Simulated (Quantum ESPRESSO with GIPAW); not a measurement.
# How far the functional moves the shieldings of Al₂O₃

Corundum (Al₂O₃), trigonal, space group R3̄c (No. 167). GIPAW with LDA, PBEsol and PBE, as programmed for Quantum ESPRESSO, gave the shielding tensors, after the atoms had been relaxed with PBE in the given cell. Atoms, cutoff and mesh are the same in all of them. The shieldings leave out the macroscopic shape term, which is the same for all sites.

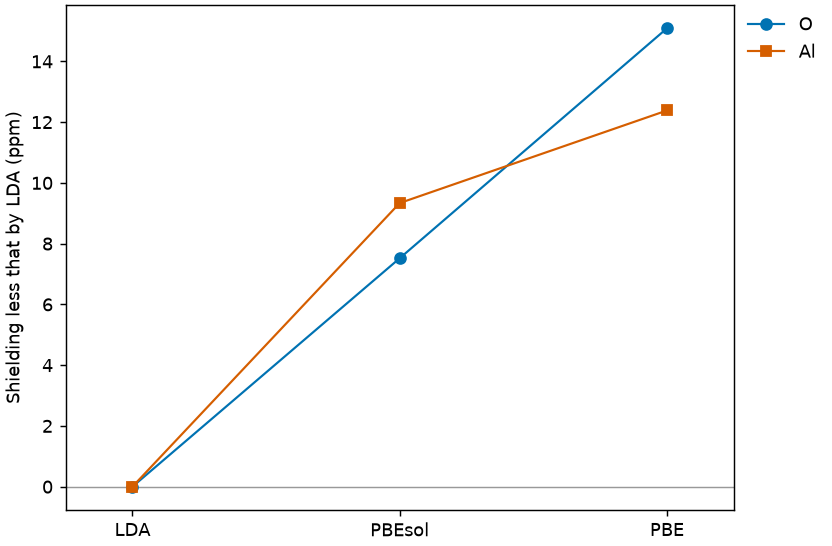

| site | neighbours | LDA (ppm) | PBEsol (ppm) | PBE (ppm) |
| --- | --- | --- | --- | --- |
| O | four Al at 1.86 to 1.97 Å | 153.2 | 160.8 | 168.3 |
| Al | six O at 1.86 to 1.97 Å | 520.8 | 530.2 | 533.2 |

O answers more to the functional: its shielding spans 15.1 ppm, that of Al 12.4 ppm. A reference compound computed with the same functional takes up part of such changes, so shifts agree better than shieldings.

Wall times in the study that this comes from, which may hold more runs than are used here (Al2O3, 10 atoms, k-mesh 4×4×4, cutoff 55 Ry), all on 4 MPI ranks of Arm Neoverse V1, shared host:

| program | run | level | wall time |
| --- | --- | --- | --- |
| Quantum ESPRESSO's pw.x | SCF | PBE | 76 s |
| Quantum ESPRESSO's gipaw.x | NMR shieldings | PBE | 5.1 min |
| Quantum ESPRESSO's pw.x | SCF | LDA | 41 s |
| Quantum ESPRESSO's gipaw.x | NMR shieldings | LDA | 4.8 min |
| Quantum ESPRESSO's pw.x | SCF | PBEsol | 65 s |
| Quantum ESPRESSO's gipaw.x | NMR shieldings | PBEsol | 5.1 min |

Each time is that of one step. Some steps read the files of earlier runs, which need not all be listed here.

[This study's Quantum ESPRESSO runs used a patched development version (8.0dev).]
